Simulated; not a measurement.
Se: geometry relaxation

- system: Se (R-3m, 1 atom in the cell)
- method: DFT PBE, scalar-relativistic, plane waves, PAW, no spin polarisation

The structure derives from an entry of the Crystallography Open Database.

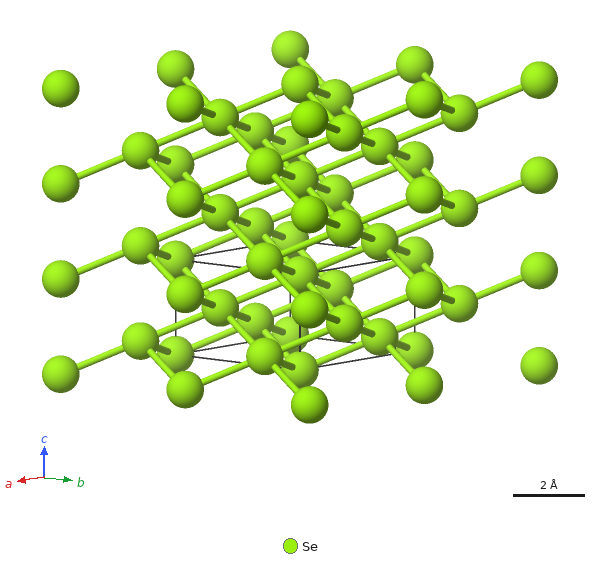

Figure 1. The structure as given in the input (ball-and-stick view of the cell 3 times as large as that of the calculation, set on its symmetry axes, repeated 2 × 2 × 3, seen at an oblique angle). Near neighbours in the crystal (not all of them lie inside the picture): Se has 6 Se at 2.45 Å.

## The input
```yaml
crystal:
  lattice:
    - [1.9620151177, 1.1327699564, 0.9296669039]
    - [-1.9620151177, 1.1327699564, 0.9296669039]
    - [0.0, -2.2655399127, 0.9296669039]
  atoms:
    - { symbol: Se, position: [0.0, 0.0, 0.0] }
basis:
  ecutwfc: 420
kpoints:
  mp_grid: { grid: [21, 21, 21] }
hamiltonian:
  xc: pbe
scf:
  occupations: { method: fermi_dirac, width: 0.1 }
output:
  forces: true
  stress: true
  eigenvalues: true
relax:
  adjacent_minimum: "off"
  f_tol: 0.002
  max_steps: 60
  cell: { stress_tol: 0.055, p_target: 110.0 }
```

Launch command:
```bash
dft run input.yaml --threads 1 --pin off --max-ram 2560MiB --backend cpu --events-out ev --progress --plain --runs-dir out
```

## What the program printed
```
Engine: dft, x86_64-unknown-linux-gnu
Pseudopotentials: kind: paw
Pseudopotential: Se, paw, valence charge 16, recommended cutoff 420 eV (normal), Se.paw
Functional definition: PBE
  parameter kappa = 0.804
  parameter beta = 0.06672455060314922
  exchange = pbe_x(kappa = kappa, mu = beta*pi^2/3)
  correlation = pbe_c(beta = beta)
Crystal: 1 atoms, lattice volume = 12.397 Å³
Basis set: ecut = 420 eV, 231 PW (Γ), exchange–correlation on 36×36×36 points (8 copies of the dense FFT grid, shifted against one another)
Bands: 12, of which v1, the nominal top of the filled ones, is band 8 counted from 1 (7 counted from 0)
Symmetry: 12 space group operations
Space group: R-3m (ITA 166), of the structure as read, at distance tolerance 2.3e-5 Å
k-points: 891 of 9261
Non-local potential: Se, projectors of the file, l = 0: 2, l = 1: 2, l = 2: 3, l = 3: 1
PAW form: soft (Blöchl's): semilocal exchange-correlation on the pseudo side does not see the compensation charge
PAW one-centre angular grid: Se, 590 points (default); XC on 64 Gauss nodes
Initial density: superposition of atomic densities (neutral atoms: chi_scale 0, normalization atom), corrected by the library's trained network
Initial wavefunctions: pseudopotential atomic-orbital guess
Functional: x = pbe(κ = 0.804, μ = 0.2195149727645171), c = pbe(β = 0.06672455060314922)
SCF iter   1: F=—  HF=-5466.779389 eV  |F-HF|=—  |Δ(HF+E_count)|=         —  Δρ=7.89e-3  dr2=3.87e-3  ethr=1.77e-3  ⟨swp⟩=6.0  Hψ=64503  notcnv=0
preconditioner: auto → none  [metal: Δε(μ)=0.010 eV  Ē_g=19.103 eV  σ=0.100 eV  W_gap=0.03  n_scr=0 (ndim 8)  ℏωp=25.8 eV  f_vac=0.000  D(μ)=0.35/eV (n_scr^D=0)]
SCF iter   2: F=—  HF=-5466.778382 eV  |F-HF|=—  |Δ(HF+E_count)|=   1.01e-3  Δρ=3.39e-3  dr2=6.19e-4  ethr=2.42e-5  ⟨swp⟩=1.1  Hψ=17950  notcnv=0
SCF iter   3: F=—  HF=-5466.778281 eV  |F-HF|=—  |Δ(HF+E_count)|=   1.01e-4  Δρ=4.46e-4  dr2=9.68e-6  ethr=3.87e-6  ⟨swp⟩=2.1  Hψ=13856  notcnv=0
SCF iter   4: F=—  HF=-5466.778274 eV  |F-HF|=—  |Δ(HF+E_count)|=   6.77e-6  Δρ=1.40e-4  dr2=8.72e-7  ethr=6.05e-8  ⟨swp⟩=2.0  Hψ=17852  notcnv=0
iter 5 did not close the SCF: its close was put off for the readings that it lacked (scf_convergence_deferred on its scf_iter line)
SCF iter   5: F=-5466.778274 eV  HF=-5466.778274 eV  |F-HF|=2.49e-8  |Δ(HF+E_count)|=   3.29e-7  Δρ=1.57e-5  dr2=1.34e-8  ethr=5.45e-9  ⟨swp⟩=1.4  Hψ=12043  notcnv=0
SCF iter   6: F=-5466.778274 eV  HF=-5466.778274 eV  |F-HF|=6.37e-11  |Δ(HF+E_count)|=   9.92e-9  Δρ=1.36e-6  dr2=6.77e-11  ethr=8.40e-11  ⟨swp⟩=3.0  Hψ=41462  notcnv=0
SCF 1 converged in 6 iterations: F = -5466.778274 eV  dr2 = 6.77e-11
  greatest PAW one-centre occupation: 1.000 electrons in one spin orbital (limit 2), on the Se atom at site 0 (counted from 0), in its partial waves of l = 2
relax step   1: F+E_penalty+E_count = -5466.77827408 eV  Δ(F+E_penalty+E_count) = +0.000e0 eV  max|allowed force component| = 0.000e0 eV/Å  Δτ_max = 0.0000 Å  P = +111.569 GPa  Ω = 12.397 Å³  (6 SCF iters, dr2 threshold 1.00e-7 eV, accepted)
Crystal: 1 atoms, lattice volume = 12.484 Å³
Initial density: handed on by an earlier stage of this run
Initial wavefunctions: those handed on with the density
iter 1 solved again at ethr=5.12e-8 eV; its pass at ethr=3.10e-3 eV (dr2=8.19e-6 eV) is discarded
SCF iter   1: F=—  HF=-5466.837599 eV  |F-HF|=—  |Δ(HF+E_count)|=         —  Δρ=3.29e-4  dr2=7.43e-6  ethr=5.12e-8  ⟨swp⟩=2.5  Hψ=81273  notcnv=0
preconditioner: auto → none  [metal: Δε(μ)=0.018 eV  Ē_g=19.029 eV  σ=0.100 eV  W_gap=0.04  n_scr=0 (ndim 8)  ℏωp=25.7 eV  f_vac=0.000  D(μ)=0.36/eV (n_scr^D=0)]
SCF iter   2: F=—  HF=-5466.837597 eV  |F-HF|=—  |Δ(HF+E_count)|=   1.83e-6  Δρ=1.53e-4  dr2=1.42e-6  ethr=4.64e-8  ⟨swp⟩=2.2  Hψ=17319  notcnv=0
SCF iter   3: F=-5466.837598 eV  HF=-5466.837598 eV  |F-HF|=6.39e-8  |Δ(HF+E_count)|=   9.64e-7  Δρ=3.31e-5  dr2=6.90e-8  ethr=6.25e-10  ⟨swp⟩=4.3  Hψ=52121  notcnv=0
SCF 2 converged in 3 iterations: F = -5466.837598 eV  dr2 = 6.90e-8
relax step   2: F+E_penalty+E_count = -5466.83759779 eV  Δ(F+E_penalty+E_count) = -5.932e-2 eV  max|allowed force component| = 0.000e0 eV/Å  Δτ_max = 0.0000 Å  P = +108.495 GPa  Ω = 12.484 Å³  energy of the carried Pulay correction = -1.777e-5 eV  (3 SCF iters, dr2 threshold 1.00e-7 eV, accepted)
Crystal: 1 atoms, lattice volume = 12.442 Å³
iter 1 solved again at ethr=7.82e-9 eV; its pass at ethr=3.10e-3 eV (dr2=1.25e-6 eV) is discarded
SCF iter   1: F=—  HF=-5466.809230 eV  |F-HF|=—  |Δ(HF+E_count)|=         —  Δρ=1.22e-4  dr2=1.12e-6  ethr=7.82e-9  ⟨swp⟩=2.6  Hψ=80122  notcnv=0
preconditioner: auto → none  [metal: Δε(μ)=0.014 eV  Ē_g=19.063 eV  σ=0.100 eV  W_gap=0.03  n_scr=0 (ndim 8)  ℏωp=25.8 eV  f_vac=0.000  D(μ)=0.35/eV (n_scr^D=0)]
SCF iter   2: F=—  HF=-5466.809228 eV  |F-HF|=—  |Δ(HF+E_count)|=   2.00e-6  Δρ=5.51e-5  dr2=1.93e-7  ethr=6.99e-9  ⟨swp⟩=2.0  Hψ=17578  notcnv=0
SCF iter   3: F=-5466.809228 eV  HF=-5466.809228 eV  |F-HF|=1.14e-8  |Δ(HF+E_count)|=   9.75e-8  Δρ=1.35e-5  dr2=1.14e-8  ethr=6.25e-10  ⟨swp⟩=5.1  Hψ=51570  notcnv=0
SCF 3 converged in 3 iterations: F = -5466.809228 eV  dr2 = 1.14e-8
relax step   3: F+E_penalty+E_count = -5466.80922841 eV  Δ(F+E_penalty+E_count) = +2.837e-2 eV  max|allowed force component| = 0.000e0 eV/Å  Δτ_max = 0.0000 Å  P = +109.975 GPa  Ω = 12.442 Å³  energy of the carried Pulay correction = -9.223e-6 eV  (3 SCF iters, dr2 threshold 1.00e-7 eV, accepted)
Initial wavefunctions: pseudopotential atomic-orbital guess (no wavefunctions were taken with the density)
iter 1 solved again at ethr=3.11e-8 eV; its pass at ethr=3.10e-3 eV (dr2=4.97e-6 eV) is discarded
SCF iter   1: F=—  HF=-5466.809137 eV  |F-HF|=—  |Δ(HF+E_count)|=         —  Δρ=6.11e-4  dr2=9.68e-7  ethr=3.11e-8  ⟨swp⟩=2.9  Hψ=92785  notcnv=0
SCF iter   2: F=—  HF=-5466.809211 eV  |F-HF|=—  |Δ(HF+E_count)|=   7.47e-5  Δρ=3.06e-4  dr2=2.41e-7  ethr=6.05e-9  ⟨swp⟩=1.0  Hψ=10692  notcnv=0
SCF iter   3: F=—  HF=-5466.809237 eV  |F-HF|=—  |Δ(HF+E_count)|=   2.55e-5  Δρ=9.23e-7  dr2=8.03e-11  ethr=1.51e-9  ⟨swp⟩=1.0  Hψ=10693  notcnv=0
SCF iter   4: F=-5466.809237 eV  HF=-5466.809237 eV  |F-HF|=1.82e-12  |Δ(HF+E_count)|=  1.10e-10  Δρ=2.18e-7  dr2=2.03e-12  ethr=1.00e-12  ⟨swp⟩=5.9  Hψ=47597  notcnv=0
SCF 4 converged in 4 iterations: F = -5466.809237 eV  dr2 = 2.03e-12
relax step   4: F+E_penalty+E_count = -5466.80923677 eV  Δ(F+E_penalty+E_count) = -8.355e-6 eV  max|allowed force component| = 0.000e0 eV/Å  Δτ_max = 0.0000 Å  P = +109.974 GPa  Ω = 12.442 Å³  stress off target by 5.18e-2 GPa  SCF on the basis re-selected at this cell (its energy is not comparable with the rows above)  (4 SCF iters)
```

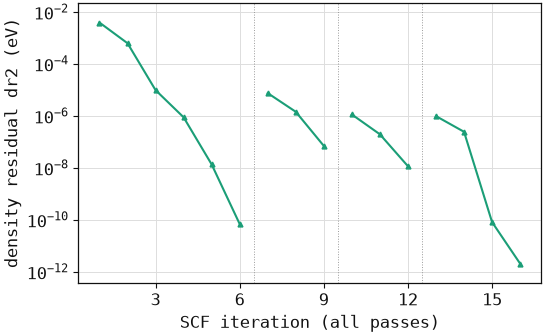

Figure 2. Convergence of the self-consistent field: density residual dr2 against the SCF iteration. The dotted lines part the SCF passes of the relaxation: geometry steps, rejected trials and re-solves on a re-selected basis. The passes take 6, 3, 3 and 4 iterations.

```
basis re-selected at this cell: Δ(F+E_penalty+E_count) = -8.355e-6 eV, ΔP = -0.001 GPa vs the last step (what re-selecting the basis moved, of the pressure what is left beyond the Pulay correction that the steps carried, after the strain that the cell walked since its last selection, with what the two solves' SCF thresholds leave and, on support functions, any second-order correction that the steps lacked; it is no measure of the basis error at this ecutwfc). This SCF's stress stands 5.18e-2 GPa from its target on what of the cell is left free (relax.cell.stress_tol is 5.50e-2 GPa) and its largest allowed force component is 0.00e0 eV/Å (relax.f_tol is 2.00e-3 eV/Å): within both
SCF converged after 4 iterations
Free energy (F): -5466.809237 eV
Harris-Foulkes:  -5466.809237 eV  (|F-HF|=1.82e-12)
Internal energy: -5466.797484 eV  (E = F + TS)
E sigma→0 (E₀):  -5466.803361 eV
Entropy (-TS):   -0.011752 eV (-11.752 meV/atom)
Fermi energy:    22.271227 eV
--- Per-component energies (eV) ---
  E_band       = -191.942162
  E_kinetic    = 129.383695
  E_local      = -1538.721127  (includes V_loc(G=0)·N_el)
  E_nonlocal   = -593.682647
  E_hartree    = 848.809855
  E_xc         = -109.088258
  E_vxc        = -104.745926  (∫ρ·V_xc dr)
  E_paw        = -1911.754186  (= ΣΔE_a)
  E_vpaw       = 218.204755  (= ΣTr[D̂ρ^β])
  E_aug_tail   = -0.000580  (compensation charges beyond the density's cutoff)
  E_ewald      = -2291.744237
  E_smearing   = -0.011752  (= −TS)
  E_closure    = 0.000000  (closes the sum)
  Σ components = -5466.809237   (vs F -5466.809237, Δ=0.00e0)
--- Forces (eV/Å), atoms counted from 1 ---
  atom   1  Se     0.00000000     0.00000000    -0.00000000
  max |Σ_I F_I| component: 8.22e-33 eV/Å
--- Stress (GPa, compression-positive) ---
      109.948243       0.000000      -0.000000
        0.000000     109.948243       0.000000
       -0.000000       0.000000     110.024261
  P = ⅓ Tr σ = 109.9736 GPa (1099.736 kbar)
--- Band table (eV; the first three rows and the last of 891) ---
  k-point 0: bands = ["-27.3260", "-27.3260", "-27.2038", "-27.2038", "-27.1882", "0.0791", "26.5951", "28.9656", "28.9656", "34.0361", "34.0361", "36.7278"]
  k-point 1: bands = ["-27.3264", "-27.3239", "-27.2041", "-27.2038", "-27.1877", "0.1496", "26.2233", "28.3139", "28.8701", "34.0370", "34.6472", "36.8797"]
  k-point 2: bands = ["-27.3275", "-27.3181", "-27.2053", "-27.2037", "-27.1861", "0.3610", "24.9383", "27.3548", "28.6156", "33.9661", "35.4688", "37.1941"]
  k-point 890: bands = ["-27.2965", "-27.2962", "-27.1645", "-27.1625", "-27.1624", "13.5978", "15.9274", "16.1091", "18.1171", "23.6106", "23.8886", "43.3151"]
--- Relaxed structure (3 steps of the walk, 3 accepted, 1 SCFs on fresh bases) ---
  F+E_penalty+E_count = -5466.80923677 eV   max|allowed force component| = 0.000e0 eV/Å   (the final SCF, on the basis selected at the relaxed cell)
  cell:  # Å, volume = 12.4420 Å³
    - [1.9634152997876584, 1.1335783518801372, 0.9316951017957942]
    - [-1.9634152997876584, 1.1335783518801372, 0.9316951017957942]
    - [-1.6248314553855088e-33, -2.2671567037101656, 0.931695101856761]
  atoms:
    - { symbol: Se, position: [0.0, 0.0, 0.0] }
```

## Trajectory as extended XYZ (Å, eV, eV/Å), 4 frames, from step=1 to step=4
```
1
Lattice="1.9620 1.1328 0.9297 -1.9620 1.1328 0.9297 0.0000 -2.2655 0.9297" Properties=species:S:1:pos:R:3:forces:R:3 step=1 energy=-5466.77827 pressure_GPa=111.57
Se    0.0000    0.0000    0.0000    0.0000   0.0000   0.0000
1
Lattice="1.9650 1.1345 0.9333 -1.9650 1.1345 0.9333 0.0000 -2.2690 0.9333" Properties=species:S:1:pos:R:3:forces:R:3 step=2 energy=-5466.83760 pressure_GPa=108.49
Se    0.0000    0.0000    0.0000    0.0000   0.0000   0.0000
1
Lattice="1.9634 1.1336 0.9317 -1.9634 1.1336 0.9317 0.0000 -2.2672 0.9317" Properties=species:S:1:pos:R:3:forces:R:3 step=3 energy=-5466.80923 pressure_GPa=109.98
Se    0.0000    0.0000    0.0000    0.0000   0.0000   0.0000
1
Lattice="1.9634 1.1336 0.9317 -1.9634 1.1336 0.9317 0.0000 -2.2672 0.9317" Properties=species:S:1:pos:R:3:forces:R:3 step=4 energy=-5466.80924 pressure_GPa=109.97
Se    0.0000    0.0000    0.0000    0.0000   0.0000   0.0000
```

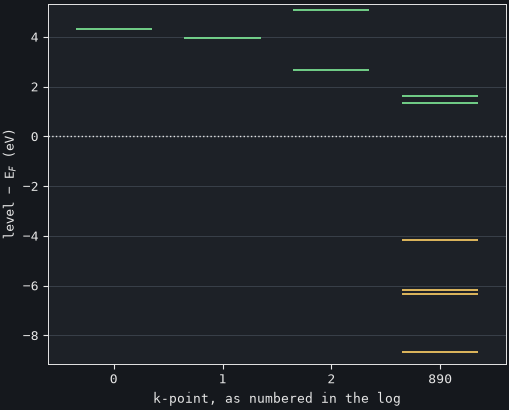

Figure 3. Kohn–Sham levels near the Fermi level (dotted) at the few k-points that the log prints; levels within 0.02 eV of each other stand side by side. The system is metallic on the full mesh.

## Results in brief

| quantity | value |
| --- | --- |
| outcome | converged |
| space group (tolerance 0.01 Å) | R-3m (166) |
| electrons treated | 16 |
| free energy | −5466.8092 eV |
| Fermi energy | 22.271 eV |
| gap on the k-point mesh | none (metallic) |
| pressure | 109.97 GPa |
| final volume | 12.44 Å³ |
| largest force (length of the vector) at the end | under 0.001 eV/Å |
| final cell | a = 2.451 Å, b = 2.451 Å, c = 2.451 Å, α = 106.46°, β = 106.46°, γ = 106.46° |
| hardware | 1 thread of Intel Xeon @ 2.70GHz, 189 GiB of memory available, shared host |
| wall time | 33 s |
| peak memory | 0.47 GiB |

## Notes

The cell was relaxed to the target pressure of the input; what is minimised is then the enthalpy E + pV.
